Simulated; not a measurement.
# Charge state −1 of V_S in MgSc2S4 (Fd-3m)

Wanted: the geometry of V_S at charge −1 in MgSc2S4 (Fd-3m), and the states that it brings. We take a cell of 56 host atoms with 1 S taken out.

Method: plane-wave PAW DFT, PBEsol; relaxation and single points of a defect supercell at fixed charge in a uniform background.

**1. The starting structure**

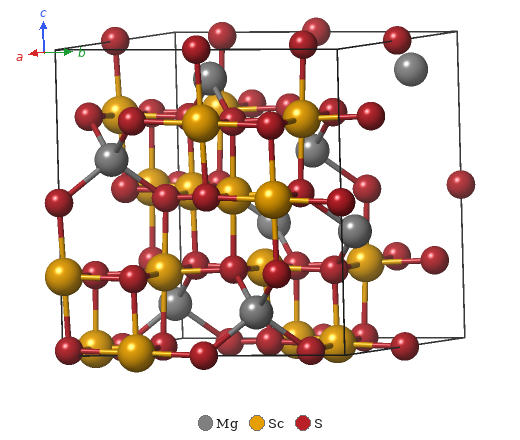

Start, viewed slightly off an axis; magnesium grey, scandium orange, sulfur red. Bonds to atoms that aren't drawn are left out. Some periodic images of atoms are drawn too.

The cell holds 55 atoms: 8 Mg, 16 Sc and 31 S. Cell: a = 10.581 Å, b = 10.581 Å, c = 10.581 Å, α = 90.0°, β = 90.0°, γ = 90.0°. It derives from MgSc2S4 (space group Fd-3m). Nearest the centre at fractional (0.383, 0.617, 0.617): Mg6 at 2.44 Å, Sc12 at 2.56 Å, Sc13 at 2.56 Å, Sc18 at 2.56 Å, S54 at 3.50 Å, S39 at 3.50 Å, S40 at 3.50 Å, S47 at 3.74 Å. The cell carries charge −1.

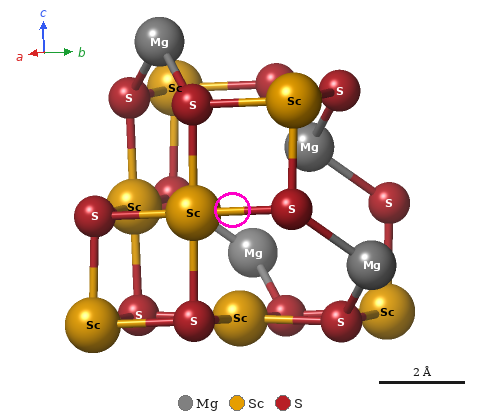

The atoms within 5 Å of the centre. A ring marks the centre wherever it is empty.

Known beforehand: the electronic dielectric constant, 6.61, and the static one, 15.67, from a response run on this crystal (DFPT, PBEsol) at that run's own cell.

The cell's shortest repeat is 10.6 Å.

The run is spin-polarised, with the moment locked to 1 μB.

**2. Relaxing the atoms, PBEsol**

Random displacements of about 0.05 Å break the site symmetry at the start, so that the relaxation can reach a distorted minimum if there is one. Forces are taken at one point at (¼, ¼, ¼). The cell holds 1 electron more than the neutral one, with a uniform background that keeps it neutral on the whole. The electron count is odd, so at least one spin is unpaired; this run locks the moment at 1 μB.

The input, qm1_M1.relax/input.yaml:

```yaml
crystal:
  lattice:
    - [10.58071308, 0.0, 0.0]
    - [0.0, 10.58071308, 0.0]
    - [0.0, 0.0, 10.58071308]
  atoms:
    - { symbol: Mg, position: [0.0, 0.0, 0.0] }
    - { symbol: Mg, position: [0.0, 0.5, 0.5] }
    - { symbol: Mg, position: [0.5, 0.0, 0.5] }
    - { symbol: Mg, position: [0.5, 0.5, 0.0] }
    - { symbol: Mg, position: [0.25, 0.25, 0.25] }
    - { symbol: Mg, position: [0.25, 0.75, 0.75] }
    - { symbol: Mg, position: [0.75, 0.25, 0.75] }
    - { symbol: Mg, position: [0.75, 0.75, 0.25] }
    - { symbol: Sc, position: [0.125, 0.125, 0.625] }
    - { symbol: Sc, position: [0.125, 0.625, 0.125] }
    - { symbol: Sc, position: [0.625, 0.125, 0.125] }
    - { symbol: Sc, position: [0.625, 0.625, 0.625] }
    - { symbol: Sc, position: [0.375, 0.375, 0.625] }
    - { symbol: Sc, position: [0.375, 0.875, 0.125] }
    - { symbol: Sc, position: [0.875, 0.375, 0.125] }
    - { symbol: Sc, position: [0.875, 0.875, 0.625] }
    - { symbol: Sc, position: [0.375, 0.125, 0.875] }
    - { symbol: Sc, position: [0.375, 0.625, 0.375] }
    - { symbol: Sc, position: [0.875, 0.125, 0.375] }
    - { symbol: Sc, position: [0.875, 0.625, 0.875] }
    - { symbol: Sc, position: [0.125, 0.375, 0.875] }
    - { symbol: Sc, position: [0.125, 0.875, 0.375] }
    - { symbol: Sc, position: [0.625, 0.375, 0.375] }
    - { symbol: Sc, position: [0.625, 0.875, 0.875] }
    - { symbol: S, position: [0.38308278, 0.11691722, 0.11691722] }
    - { symbol: S, position: [0.88308278, 0.11691722, 0.61691722] }
    - { symbol: S, position: [0.88308278, 0.61691722, 0.11691722] }
    - { symbol: S, position: [0.36691722, 0.36691722, 0.86691722] }
    - { symbol: S, position: [0.36691722, 0.86691722, 0.36691722] }
    - { symbol: S, position: [0.86691722, 0.36691722, 0.36691722] }
    - { symbol: S, position: [0.86691722, 0.86691722, 0.86691722] }
    - { symbol: S, position: [0.36691722, 0.13308278, 0.63308278] }
    - { symbol: S, position: [0.36691722, 0.63308278, 0.13308278] }
    - { symbol: S, position: [0.86691722, 0.13308278, 0.13308278] }
    - { symbol: S, position: [0.86691722, 0.63308278, 0.63308278] }
    - { symbol: S, position: [0.11691722, 0.11691722, 0.38308278] }
    - { symbol: S, position: [0.11691722, 0.61691722, 0.88308278] }
    - { symbol: S, position: [0.61691722, 0.11691722, 0.88308278] }
    - { symbol: S, position: [0.61691722, 0.61691722, 0.38308278] }
    - { symbol: S, position: [0.38308278, 0.38308278, 0.38308278] }
    - { symbol: S, position: [0.38308278, 0.88308278, 0.88308278] }
    - { symbol: S, position: [0.88308278, 0.38308278, 0.88308278] }
    - { symbol: S, position: [0.88308278, 0.88308278, 0.38308278] }
    - { symbol: S, position: [0.13308278, 0.36691722, 0.63308278] }
    - { symbol: S, position: [0.13308278, 0.86691722, 0.13308278] }
    - { symbol: S, position: [0.63308278, 0.36691722, 0.13308278] }
    - { symbol: S, position: [0.63308278, 0.86691722, 0.63308278] }
    - { symbol: S, position: [0.13308278, 0.13308278, 0.86691722] }
    - { symbol: S, position: [0.13308278, 0.63308278, 0.36691722] }
    - { symbol: S, position: [0.63308278, 0.13308278, 0.36691722] }
    - { symbol: S, position: [0.63308278, 0.63308278, 0.86691722] }
    - { symbol: S, position: [0.11691722, 0.38308278, 0.11691722] }
    - { symbol: S, position: [0.11691722, 0.88308278, 0.61691722] }
    - { symbol: S, position: [0.61691722, 0.38308278, 0.61691722] }
    - { symbol: S, position: [0.61691722, 0.88308278, 0.11691722] }
  host:
    repeats: [1, 1, 1]
    atoms:
      - { symbol: Mg, position: [0.0, 0.0, 0.0] }
      - { symbol: Mg, position: [0.0, 0.5, 0.5] }
      # ... 54 more atoms of the perfect host
total_charge: -1
basis:
  ecutwfc: 420
  xc_grid: 2
hamiltonian:
  xc: pbesol
kpoints:
  mp_grid: { grid: [1, 1, 1], shift: [0.25, 0.25, 0.25] }
magnetization:
  spin_polarized: true
  initial_magnetization: 1
  spin_locking: { lock_magnetization: hard }
scf:
  occupations: { method: fixed }
  max_iter: 60
output:
  forces: true
  charged_corrections:
    epsilon: 6.61
    static_epsilon: 15.67
    defect_position: [0.383083, 0.616917, 0.616917]
relax:
  f_tol: 0.02
  max_steps: 80
  random_displacement: { amplitude: 0.05, seed: 6359 }
checkpoint:
  write: "../qm1_M1.relax.run"
  compress: false
  write_wavefunctions: true
  write_every: 100000
```

The run is started by

```bash
$ dft run input.yaml --threads 4 --pin off --max-ram 7536MiB --backend cpu --events-out ev --progress --plain --runs-dir out
```

Numbers of over 12 decimals in the logs are rounded to 6 here.

The program printed:

```text
[... repeated set-up lines and file paths are left out, and long positions are rounded to six places ...]
Engine: dft, aarch64-unknown-linux-gnu
Pseudopotentials: kind: paw
Pseudopotential: Mg, paw, valence charge 10, recommended cutoff 420 eV (normal), Mg.paw
Pseudopotential: Sc, paw, valence charge 11, recommended cutoff 420 eV (normal), Sc.paw
Pseudopotential: S, paw, valence charge 6, recommended cutoff 420 eV (normal), S.paw
Functional definition: PBEsol
  exchange = pbesol_x
  correlation = pbesol_c
Crystal: 55 atoms, lattice volume = 1184.527 Å³
Basis set: ecut = 420 eV, 23031 PW (Γ), exchange–correlation on 144×144×144 points (8 copies of the dense FFT grid, shifted against one another)
Bands: 277, of which v1, the nominal top of the filled ones, is band 222 counted from 1 (221 counted from 0)
Symmetry: 1 space group operations
k-points: 1
Non-local potential: Mg, projectors of the file, l = 0: 3, l = 1: 2, l = 2: 1
Non-local potential: Sc, projectors of the file, l = 0: 3, l = 1: 2, l = 2: 3, l = 3: 1
Non-local potential: S, projectors of the file, l = 0: 2, l = 1: 2, l = 2: 2
PAW form: soft (Blöchl's): semilocal exchange-correlation on the pseudo side does not see the compensation charge
PAW frozen core: Mg, regenerated for the run's functional, and the local potential with it (the file was generated under x = pbe(κ = 0.804, μ = 0.219515), c = pbe(β = 0.066725))
PAW frozen core: Sc, regenerated for the run's functional, and the local potential with it (the file was generated under x = pbe(κ = 0.804, μ = 0.219515), c = pbe(β = 0.066725))
PAW frozen core: S, regenerated for the run's functional, and the local potential with it (the file was generated under x = pbe(κ = 0.804, μ = 0.219515), c = pbe(β = 0.066725))
PAW one-centre angular grid: Mg, 110 points (default); XC on 64 Gauss nodes
PAW one-centre angular grid: Sc, 590 points (default); XC on 64 Gauss nodes
PAW one-centre angular grid: S, 110 points (default); XC on 64 Gauss nodes
Initial density: superposition of atomic densities (chi_scale 0.1, normalization cell, long waves kept (reshape's long-wave potential 0.15 eV rms))
Starting moments: Σ|m| = 1 μB on 55 of 55 sites
Initial wavefunctions: pseudopotential atomic-orbital guess
Functional: x = pbesol(κ = 0.804, μ = 0.123457), c = pbesol(β = 0.046)
SCF iter   1: F=—  HF=-76606.908013 eV  |F-HF|=—  |Δ(HF+E_count)|=         —  Δρ=1.85e-2 (↑1.85e-2 ↓1.82e-2)  dr2=3.94e1  dr2_m=3.31e-2  M=1.000 μB ∫|m|=1.005 μB  β_m=0.30  ethr=3.10e-3  ⟨swp⟩=4.0  Hψ=1664  notcnv=0  defer=98
preconditioner: auto → Resta (q_TF=auto, 2.316 Å⁻¹)  ε∞=6.9  [insulator: Δε(μ)=0.051 eV  Ē_g=7.066 eV  n_scr=250 (ndim 8)  ℏωp=17.1 eV  f_vac=0.000  ε∞_Penn≈6.9]
spin=Collinear: Resta preconditioning applied to the charge; magnetization (m = ρ↑ − ρ↓) channel mixes plain (no charge-response kernel on spin).
SCF iter   2: F=—  HF=-76602.307042 eV  |F-HF|=—  |Δ(HF+E_count)|=    4.60e0  Δρ=1.20e-2 (↑1.17e-2 ↓1.20e-2)  dr2=1.44e1  dr2_m=6.27e-3  M=1.000 μB ∫|m|=1.004 μB  β_m=0.50  ethr=3.10e-3  ⟨swp⟩=2.5  Hψ=609  notcnv=0  defer=102
SCF iter   3: F=—  HF=-76599.918178 eV  |F-HF|=—  |Δ(HF+E_count)|=    2.39e0  Δρ=5.39e-3 (↑5.39e-3 ↓4.91e-3)  dr2=2.58e0  dr2_m=6.95e-3  M=1.000 μB ∫|m|=1.041 μB  β_m=0.53  ethr=3.10e-3  ⟨swp⟩=2.5  Hψ=655  notcnv=0  defer=104
SCF iter   4: F=—  HF=-76599.669908 eV  |F-HF|=—  |Δ(HF+E_count)|=   2.48e-1  Δρ=2.10e-3 (↑2.10e-3 ↓1.95e-3)  dr2=3.05e-1  dr2_m=1.21e-3  M=1.000 μB ∫|m|=1.071 μB  β_m=0.59  ethr=5.83e-4  ⟨swp⟩=3.0  Hψ=662  notcnv=0  defer=106
SCF iter   5: F=—  HF=-76599.679533 eV  |F-HF|=—  |Δ(HF+E_count)|=   9.62e-3  Δρ=8.86e-4 (↑8.86e-4 ↓8.64e-4)  dr2=5.54e-2  dr2_m=1.12e-4  M=1.000 μB ∫|m|=1.087 μB  β_m=0.73  ethr=6.88e-5  ⟨swp⟩=2.0  Hψ=597  notcnv=0  defer=107
SCF iter   6: F=—  HF=-76599.702713 eV  |F-HF|=—  |Δ(HF+E_count)|=   2.32e-2  Δρ=3.65e-4 (↑3.65e-4 ↓3.30e-4)  dr2=8.79e-3  dr2_m=2.77e-5  M=1.000 μB ∫|m|=1.096 μB  β_m=0.78  ethr=1.25e-5  ⟨swp⟩=3.0  Hψ=652  notcnv=0  defer=107
SCF iter   7: F=—  HF=-76599.707675 eV  |F-HF|=—  |Δ(HF+E_count)|=   4.96e-3  Δρ=1.97e-4 (↑1.97e-4 ↓1.71e-4)  dr2=2.76e-3  dr2_m=1.05e-5  M=1.000 μB ∫|m|=1.096 μB  β_m=0.82  ethr=1.98e-6  ⟨swp⟩=2.0  Hψ=984  notcnv=0  defer=107
SCF iter   8: F=—  HF=-76599.709075 eV  |F-HF|=—  |Δ(HF+E_count)|=   1.40e-3  Δρ=5.76e-5 (↑5.76e-5 ↓5.08e-5)  dr2=2.30e-4  dr2_m=1.16e-6  M=1.000 μB ∫|m|=1.096 μB  β_m=0.84  ethr=6.23e-7  ⟨swp⟩=2.0  Hψ=881  notcnv=0  defer=107
SCF iter   9: F=—  HF=-76599.709242 eV  |F-HF|=—  |Δ(HF+E_count)|=   1.66e-4  Δρ=2.80e-5 (↑2.80e-5 ↓2.20e-5)  dr2=5.33e-5  dr2_m=4.31e-7  M=1.000 μB ∫|m|=1.096 μB  β_m=0.82  ethr=5.18e-8  ⟨swp⟩=2.5  Hψ=868  notcnv=0  defer=107
SCF iter  10: F=-76599.709261 eV  HF=-76599.709259 eV  |F-HF|=1.60e-6  |Δ(HF+E_count)|=   1.76e-5  Δρ=7.72e-6 (↑7.72e-6 ↓7.11e-6)  dr2=3.64e-6  dr2_m=4.39e-8  M=1.000 μB ∫|m|=1.096 μB  ethr=2.26e-9  ⟨swp⟩=2.5  Hψ=1854  notcnv=0
SCF 1 converged in 10 iterations: F = -76599.709261 eV  dr2 = 3.64e-6
  greatest PAW one-centre occupation: 1.000 electrons in one spin orbital (limit 2), on the Mg atom at site 2 (counted from 0), in its partial waves of l = 0
relax step   1: F+E_penalty+E_count = -76599.70926073 eV  Δ(F+E_penalty+E_count) = +0.000e0 eV  max|allowed force component| = 6.033e-1 eV/Å  Δτ_max = 0.0000 Å  (10 SCF iters, dr2 threshold 1.00e-5 eV, accepted)
[... the SCF cycles and remarks between the steps are left out from here to the last step ...]
relax step   2: F+E_penalty+E_count = -76600.30332821 eV  Δ(F+E_penalty+E_count) = -5.941e-1 eV  max|allowed force component| = 4.346e-1 eV/Å  Δτ_max = 0.1961 Å  (7 SCF iters, dr2 threshold 2.27e-5 eV, accepted)
relax step   3: F+E_penalty+E_count = -76600.44774460 eV  Δ(F+E_penalty+E_count) = -1.444e-1 eV  max|allowed force component| = 2.631e-1 eV/Å  Δτ_max = 0.1947 Å  (7 SCF iters, dr2 threshold 1.18e-5 eV, accepted)
relax step   4: F+E_penalty+E_count = -76600.50235954 eV  Δ(F+E_penalty+E_count) = -5.461e-2 eV  max|allowed force component| = 4.746e-2 eV/Å  Δτ_max = 0.1948 Å  (5 SCF iters, dr2 threshold 2.54e-5 eV, accepted)
relax step   5: F+E_penalty+E_count = -76600.50612761 eV  Δ(F+E_penalty+E_count) = -3.768e-3 eV  max|allowed force component| = 2.301e-2 eV/Å  Δτ_max = 0.0508 Å  (7 SCF iters, accepted)
SCF iter   1: F=—  HF=-76600.505754 eV  |F-HF|=—  |Δ(HF+E_count)|=         —  Δρ=2.43e-4 (↑2.39e-4 ↓2.43e-4)  dr2=2.24e-3  dr2_m=8.60e-6  M=1.000 μB ∫|m|=1.091 μB  β_m=0.30  ethr=5.51e-6  ⟨swp⟩=5.0  Hψ=1021  notcnv=0  defer=107
SCF iter   2: F=—  HF=-76600.505569 eV  |F-HF|=—  |Δ(HF+E_count)|=   1.85e-4  Δρ=1.74e-4 (↑1.69e-4 ↓1.74e-4)  dr2=9.62e-4  dr2_m=3.64e-6  M=1.000 μB ∫|m|=1.091 μB  β_m=0.60  ethr=5.06e-7  ⟨swp⟩=1.0  Hψ=592  notcnv=0  defer=106
SCF iter   3: F=—  HF=-76600.505494 eV  |F-HF|=—  |Δ(HF+E_count)|=   7.46e-5  Δρ=3.26e-5 (↑3.26e-5 ↓3.22e-5)  dr2=4.62e-5  dr2_m=1.59e-7  M=1.000 μB ∫|m|=1.091 μB  β_m=0.65  ethr=2.17e-7  ⟨swp⟩=2.0  Hψ=741  notcnv=0  defer=100
SCF iter   4: F=—  HF=-76600.506400 eV  |F-HF|=—  |Δ(HF+E_count)|=   9.06e-4  Δρ=9.34e-6 (↑9.34e-6 ↓8.94e-6)  dr2=5.94e-6  dr2_m=1.65e-8  M=1.000 μB ∫|m|=1.091 μB  β_m=0.75  ethr=1.04e-8  ⟨swp⟩=2.0  Hψ=743  notcnv=0  defer=100
SCF iter   5: F=—  HF=-76600.506401 eV  |F-HF|=—  |Δ(HF+E_count)|=   6.53e-7  Δρ=3.58e-6 (↑3.58e-6 ↓3.14e-6)  dr2=1.08e-6  dr2_m=3.24e-9  M=1.000 μB ∫|m|=1.091 μB  β_m=0.77  ethr=1.34e-9  ⟨swp⟩=2.0  Hψ=643  notcnv=0  defer=100
SCF iter   6: F=—  HF=-76600.506401 eV  |F-HF|=—  |Δ(HF+E_count)|=   3.54e-8  Δρ=1.61e-6 (↑1.61e-6 ↓1.42e-6)  dr2=2.06e-7  dr2_m=7.09e-10  M=1.000 μB ∫|m|=1.091 μB  β_m=0.80  ethr=2.43e-10  ⟨swp⟩=2.0  Hψ=869  notcnv=0  defer=100
SCF iter   7: F=-76600.506401 eV  HF=-76600.506401 eV  |F-HF|=4.67e-9  |Δ(HF+E_count)|=   2.63e-8  Δρ=5.01e-7 (↑5.01e-7 ↓4.69e-7)  dr2=1.92e-8  dr2_m=4.37e-11  M=1.000 μB ∫|m|=1.091 μB  ethr=2.26e-11  ⟨swp⟩=4.0  Hψ=1443  notcnv=0
SCF 6 converged in 7 iterations: F = -76600.506401 eV  dr2 = 1.92e-8
relax step   6: F+E_penalty+E_count = -76600.50640109 eV  Δ(F+E_penalty+E_count) = -2.735e-4 eV  max|allowed force component| = 1.946e-2 eV/Å  Δτ_max = 0.0140 Å  (7 SCF iters, accepted)
NSCF: frozen V_eff on 1 k-points
the band table was solved once a step of the walk had ended and its energy, with any forces and stress, was formed, with the checks that follow a solve (2303 applications of the Hamiltonian). They found nothing against the state; [...]
SCF converged after 7 iterations
Stability checked in part: among states of this total moment the steps that led to this state did not find it unstable. No probe was made; neither looks for a lower state of another moment (fixed_total_moment; see scf.lower_state_search)
Magnetization: 1.0000 μB (222.0000 up, 221.0000 down)
Absolute magnetization: 1.0922 μB (∫|ρ↑−ρ↓|, with the PAW one-centre terms)
Spin contamination: 0.0005 ħ² per cell (⟨S²⟩ above its minimum at these occupations)
Per-site moments (μB) at R_I (Å): [(0.00751099, 1.003567), (0.00661504, 1.002348), (0.00758537, 1.001761), [... 52 left out ...]
Free energy (F): -76600.506401 eV
Harris-Foulkes:  -76600.506401 eV  (|F-HF|=4.67e-9)
Internal energy: -76600.506401 eV  (E = F + TS)
E sigma→0 (E₀):  -76600.506401 eV
Fermi energy:    7.615404 (↑ 7.615404, ↓ 6.969391) eV
--- Per-component energies (eV) ---
  E_band       = -5875.670673
  E_kinetic    = 8140.123680
  E_local      = -33561.877575  (includes V_loc(G=0)·N_el)
  E_nonlocal   = 2953.079866
  E_hartree    = 11957.212056
  E_xc         = -4905.473204
  E_vxc        = -5118.956476  (∫ρ·V_xc dr)
  E_paw        = -35259.583256  (= ΣΔE_a)
  E_vpaw       = -2202.463845  (= ΣTr[D̂ρ^β])
  E_aug_tail   = 0.000190  (compensation charges beyond the density's cutoff)
  E_ewald      = -25928.443884
  E_core_change = 4.455727  (= ΣΔE_core)
  E_smearing   = -0.000000  (= −TS)
  E_closure    = -0.000000  (closes the sum)
  E_deformation_potential = -13.305847  (in the stress; not in F)
  Σ components = -76600.506401   (vs F -76600.506401, Δ=0.00e0)
--- Forces (eV/Å), atoms counted from 1 ---
  atom   1  Mg    -0.00172049    -0.00174957    -0.00079830
  atom   2  Mg     0.00310657    -0.00133594     0.00114621
  [... 3 atoms left out ...]
  atom   6  Mg    -0.00326977     0.00515900    -0.00322938
  [... 5 atoms left out ...]
  atom  12  Sc    -0.01719515     0.00607473    -0.00853246
  atom  13  Sc    -0.00476522     0.00447268    -0.00285872
  [... 4 atoms left out ...]
  atom  18  Sc     0.00301924    -0.00987571     0.01069280
  [... 9 atoms left out ...]
  atom  28  S     -0.00410158    -0.00328179     0.01425896
  [... 10 atoms left out ...]
  atom  39  S     -0.00038671     0.00895776    -0.00228808
  atom  40  S     -0.00174761     0.00424042     0.00368447
  [... 6 atoms left out ...]
  atom  47  S      0.00491624     0.00315079     0.00592065
  [... 3 atoms left out ...]
  atom  51  S      0.00467802    -0.00421945     0.01279155
  [... 2 atoms left out ...]
  atom  54  S      0.00300670    -0.00706222     0.00709164
  [... 1 atom left out ...]
  max |Σ_I F_I| component: 6.60e-6 eV/Å
--- Charged-cell corrections in eV (Makov–Payne, q = -1.000 e, ε = 15.670) ---
  F (periodic)     = -76600.506401  (uncorrected; the corrections below are reported, never added to it)
  E_corr1          = +0.123209  (monopole, q²α_M/2εL)
  F Makov-Payne    = -76600.383192  (F + E_corr1; no measured alignment; for a localised charge, not one spread in a band: unchecked)
  no potential alignment in this run, which stands beside a crystal: run the host's input off dft write-host-input, and read the two finished runs by dft place-levels (neither reads a slab, a wire or a sheet, whose cell leaves a vacuum)
--- Band table (eV) ---
  k-point 0 ↑: bands = ["-68.7109", "-68.6363", "-68.6359", "-68.6333", [... 269 left out ...] "9.8677", "9.9036", "9.9218", "9.9606"]
  k-point 0 ↓: bands = ["-68.7098", "-68.6326", "-68.6325", "-68.6300", [... 269 left out ...] "9.8875", "9.9214", "9.9408", "9.9782"]
--- Relaxed structure (6 steps of the walk, 6 accepted, 0 SCFs on fresh bases) ---
  F+E_penalty+E_count = -76600.50640109 eV   max|allowed force component| = 1.946e-2 eV/Å
  atoms:
    - { symbol: Mg, position: [0.000124, 8.952008406569962e-5, 0.000274] }
    - { symbol: Mg, position: [0.001415, 0.499645, 0.499894] }
    [... 3 atoms left out ...]
    - { symbol: Mg, position: [0.284575, 0.715464, 0.716242] }
    [... 5 atoms left out ...]
    - { symbol: Sc, position: [0.629648, 0.628549, 0.628763] }
    - { symbol: Sc, position: [0.371289, 0.370605, 0.628147] }
    [... 4 atoms left out ...]
    - { symbol: Sc, position: [0.371217, 0.628415, 0.370530] }
    [... 9 atoms left out ...]
    - { symbol: S, position: [0.366543, 0.367525, 0.867787] }
    [... 10 atoms left out ...]
    - { symbol: S, position: [0.611822, 0.620150, 0.388331] }
    - { symbol: S, position: [0.379828, 0.387965, 0.387798] }
    [... 6 atoms left out ...]
    - { symbol: S, position: [0.633733, 0.867658, 0.634085] }
    [... 3 atoms left out ...]
    - { symbol: S, position: [0.633590, 0.634059, 0.867731] }
    [... 2 atoms left out ...]
    - { symbol: S, position: [0.611838, 0.388243, 0.620209] }
    [... 1 atom left out ...]
```

It took 2.3 min on 4 threads of Arm Neoverse V2, shared host; peak memory 3.4 GiB; 9.2 min of CPU time.

(Continued in part 2 of 2.)

[Logs are printed without paths, hosts, clocks, repeated set-up lines and the standing remarks that a program may print on its own settings, such as how far it seeks lower states.]

[Hosts, paths, dates, database ids (printed as entryN), source tags and the programs' standing remarks are cut or masked in the printed files.]

[A defect's name tells the site on which it was built; relaxed atoms can leave that site.]

[For some hosts the program warned that the k-mesh of the response run may be too coarse for force constants and the static dielectric constant; such warnings are not shown here.]
